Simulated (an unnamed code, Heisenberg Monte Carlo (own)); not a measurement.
**CuF2: the spin model worked by hand**

Given the computed couplings of CuF2, work out by hand what they imply, and check the program's own numbers.

Calculated with the unnamed code; PBEsol with U = 6 eV on Cu d; plane-wave spin-polarised DFT, collinear, default PAW files, exchange couplings from one run's states.

In doubt: couplings from runs with rigid moments are approximate, which bears on exchange couplings and what follows from them.

## 1. Starting point

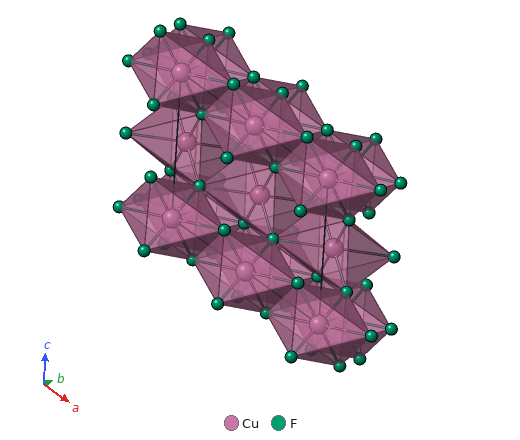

Start, viewed slightly off an axis; copper pink, fluorine teal. Some periodic images of atoms are drawn too.

## 2. Given

Contents of input.yaml:

```yaml
crystal:
  lattice:
    - [6.64, 0.0, 0.0]
    - [0.0, 4.54, 0.0]
    - [-2.7868682953, 0.0, 4.5589330534]
  atoms:
    - { symbol: Cu, position: [0.0, 0.0, 0.0], spin: 0.8 }
    - { symbol: Cu, position: [0.5, 0.0, 0.0], spin: -0.8 }
    - { symbol: Cu, position: [0.0, 0.5, 0.5], spin: -0.8 }
    - { symbol: Cu, position: [0.5, 0.5, 0.5], spin: 0.8 }
    - { symbol: F, position: [0.128, 0.3, 0.3] }
    - { symbol: F, position: [0.628, 0.3, 0.3] }
    - { symbol: F, position: [0.372, 0.8, 0.2] }
    - { symbol: F, position: [0.872, 0.8, 0.2] }
    - { symbol: F, position: [0.372, 0.7, 0.7] }
    - { symbol: F, position: [0.872, 0.7, 0.7] }
    - { symbol: F, position: [0.128, 0.2, 0.8] }
    - { symbol: F, position: [0.628, 0.2, 0.8] }
magnetization:
  spin_polarized: true
kpoints:
  mp_grid: { grid: [4, 6, 6] }
  band_path:
    path:
      - [0.0, 0.0, 0.0]
      - [0.0, 0.5, 0.0]
      - [0.5, 0.5, 0.0]
      - [0.5, 0.0, 0.0]
      - [0.0, 0.0, 0.0]
      - [0.0, 0.0, 0.5]
      - [0.0, 0.5, 0.5]
    npoints: 11
hamiltonian:
  xc: pbesol
  hubbard:
    sites: [{ species: Cu, l: d, u_eff: 6.0, starting_ns: occupation_matrices }]
scf:
  occupations: { method: fermi_dirac, width: 0.02 }
  lower_state_search: "off"
output:
  write_bands: true
  eigenstates:
    nscf_kmesh: { grid: [4, 6, 6] }
    top_band: c132
    exchange_couplings: { magnetic: [{ species: Cu }] }
checkpoint:
  read: ground.run
```

Started as:

```bash
> dft run input.yaml --threads 4 --pin off --max-ram 15360MiB --backend cpu --events-out ev --progress --plain --runs-dir out
```

Numbers of over 12 decimals in the logs are rounded to 6 here.

Log:

```text
[...]
k-point 0 ↑: bands = [... 62 lower, 3.7800, 4.2720, 4.4124, 4.4787, 7.6495, 7.6874, 9.2683, 14.0124, ... 12 higher]
  k-point 1 ↑: bands = [... 62 lower, 3.7103, 4.2108, 4.3409, 4.3476, 7.5981, 7.6049, 9.6603, 13.8040, ... 12 higher]
  k-point 2 ↑: bands = [... 62 lower, 3.7297, 3.8996, 4.1560, 4.1712, 7.4497, 7.4747, 10.6446, 13.1451, ... 12 higher]
  k-point 55 ↓: bands = [... 62 lower, 3.7777, 3.7777, 4.1408, 4.1408, 7.3562, 7.3562, 13.3411, 13.3411, ... 12 higher]
Occupation matrices written to <dir>
[key lines of the parts left out:]
SCF converged after 12 iterations
Magnetization: 0.0000 μB (66.0000 up, 66.0000 down)
Free energy (F): -32750.657112 eV
Fermi energy:    5.886448 eV
```

Elapsed: 19 min, on 4 threads of Arm Neoverse V2, shared host; peak memory 2.6 GiB.

This run about the antiferromagnetic state, at constrained moments, gave the couplings below. The convention is E = −Σ J_ij e_i·e_j over ordered pairs of unit vectors, so every pair counts twice and J > 0 favours parallel moments. The Cu atoms that carry the moments see the same couplings, so one of them stands for all; s is +1 for neighbours whose moment is parallel in this state and −1 for opposed ones.

| distance (Å) | neighbours z | s | J (meV) |
| --- | --- | --- | --- |
| 3.32 | 2 | -1 | 0.116 |
| 3.51 | 4 | -1 | -2.94 |
| 3.75 | 4 | +1 | 0.129 |
| 4.54 | 2 | +1 | 0.069 |
| 4.59 | 2 | -1 | 0.0004 |
| 5.34 | 2 | +1 | -0.0832 |
| 5.62 | 2 | -1 | -0.134 |
| 5.62 | 2 | -1 | 0.00039 |
| 5.71 | 4 | +1 | 0.00891 |
| 5.97 | 2 | +1 | 0.00172 |
| 6.15 | 4 | -1 | 0.00071 |
| 6.46 | 2 | -1 | -0.317 |
| 6.46 | 2 | -1 | 0.00097 |

Shells beyond 6.46 Å are left out: from this cut on the running sum stays, over the next shells, within 2.5 % of the sum out to 9.2 Å, so closeness to the program's value is partly built in; the exercise shows the formula.

## 3. The molecular field

Replace the neighbours of one spin by their thermal mean, ⟨e_j⟩ = s_j m ẑ. Since each pair enters the energy twice, the spin feels E = −h e_z with h = 2 J₀ m and J₀ = Σ z s J. A classical unit vector in this field has m = L(h/k_BT), and the Langevin function starts as L(x) ≈ x/3. A solution with m ≠ 0 first appears where 2 J₀/(3 k_BT) = 1.

| distance (Å) | z × s × J | term (meV) | running J₀ (meV) | 2 J₀/3k_B (K) |
| --- | --- | --- | --- | --- |
| 3.32 | 2 × (-1) × (0.116) | -0.232 | -0.232 | -1.79 |
| 3.51 | 4 × (-1) × (-2.94) | 11.8 | 11.5 | 89.2 |
| 3.75 | 4 × (+1) × (0.129) | 0.516 | 12.0 | 93.2 |
| 4.54 | 2 × (+1) × (0.069) | 0.138 | 12.2 | 94.2 |
| 4.59 | 2 × (-1) × (0.0004) | -8.0e-4 | 12.2 | 94.2 |
| 5.34 | 2 × (+1) × (-0.0832) | -0.166 | 12.0 | 93.0 |
| 5.62 | 2 × (-1) × (-0.134) | 0.268 | 12.3 | 95.0 |
| 5.62 | 2 × (-1) × (0.00039) | -7.8e-4 | 12.3 | 95.0 |
| 5.71 | 4 × (+1) × (0.00891) | 0.0356 | 12.3 | 95.3 |
| 5.97 | 2 × (+1) × (0.00172) | 0.00344 | 12.3 | 95.3 |
| 6.15 | 4 × (-1) × (0.00071) | -0.00284 | 12.3 | 95.3 |
| 6.46 | 2 × (-1) × (-0.317) | 0.634 | 13.0 | 100 |
| 6.46 | 2 × (-1) × (0.00097) | -0.00194 | 13.0 | 100 |

With k_B = 0.08617 meV/K: T = 2 × 12.95 / (3 × 0.08617) = 100 K. The program, summing all shells, gives 102 K.

## 4. A check against total energies

The energy of a collinear order is −Σ z s J a spin, with the signs s of that order. Summed by program over every pair out to 9.2 Å, against the free energies of self-consistent runs at a smearing of 0.02 eV (meV a magnetic atom, above «antiferro q=(1/2,0,0) +−−+»; q in fractions of the reciprocal vectors of the smallest cell):

| typed order | from the couplings | self-consistent | largest moment (μB) |
| --- | --- | --- | --- |
| antiferro +− | 2.43 | 2.45 | 0.77 |
| antiferro q=(0,1/2,0) +−+− | 12.4 | 12.4 | 0.78 |
| antiferro q=(1/2,1/2,1/2) +−+− | 12.8 | 12.9 | 0.78 |
| antiferro q=(0,1/2,1/2) +−+− | 13.1 | 13.1 | 0.78 |
| ferro ++ | 24.9 | 26.4 | 0.79 |

## 5. Results

```yaml
j0_from_the_table: 13.0 meV
mean_field_temperature_by_hand: 100 K
mean_field_temperature_of_the_program: 102 K
```

What this shows: The table gives J₀ = 13.0 meV and a mean-field temperature of 100 K, 1.3 % from the program's value. Summed by distance, the neighbours at 3.51 Å support the order most, with 11.8 meV. The couplings miss the energies of the other orders by up to 6 %; leaving out the last 1 Å of pairs moves the sums by up to 0.0203 meV. Fluctuations lower the estimate: 61.3 K by Tyablikov, 63.9 K by Monte Carlo (own code), smoothed heat-capacity peak and 68.2 K by its susceptibility peak, against 102 K in mean field.

**Limits.** In sibling runs with other settings (the Hubbard U, the kind of rotation and the functional; 1 of 4 at rigid moments) the mean-field temperature, where this order stays the lowest by its couplings, runs from 111 to 151 K. This exercise is set only for crystals whose listed pairs give the program's mean-field value within 4 %, so that agreement is no test of the method. Temperatures are for classical spins of fixed length. The cell is a database entry; whether it is the phase that this substance takes at low temperature was not checked, so the results belong to this structure alone. The program's own search for lower states was off in the run that this rests on.

[Logs and program files are shortened in this print: banners, set-up blocks, solver, clock and traceback lines can be left out without a mark of their own.]

[Logs are printed without paths, hosts, clocks, repeated set-up lines and the standing remarks that a program may print on its own settings, such as how far it seeks lower states.]

[Hosts, paths, dates, database ids (printed as entryN), source tags and the programs' standing remarks are cut or masked in the printed files.]

[Where a cell is said to come from a database of computed structures, the database is the Materials Project.]
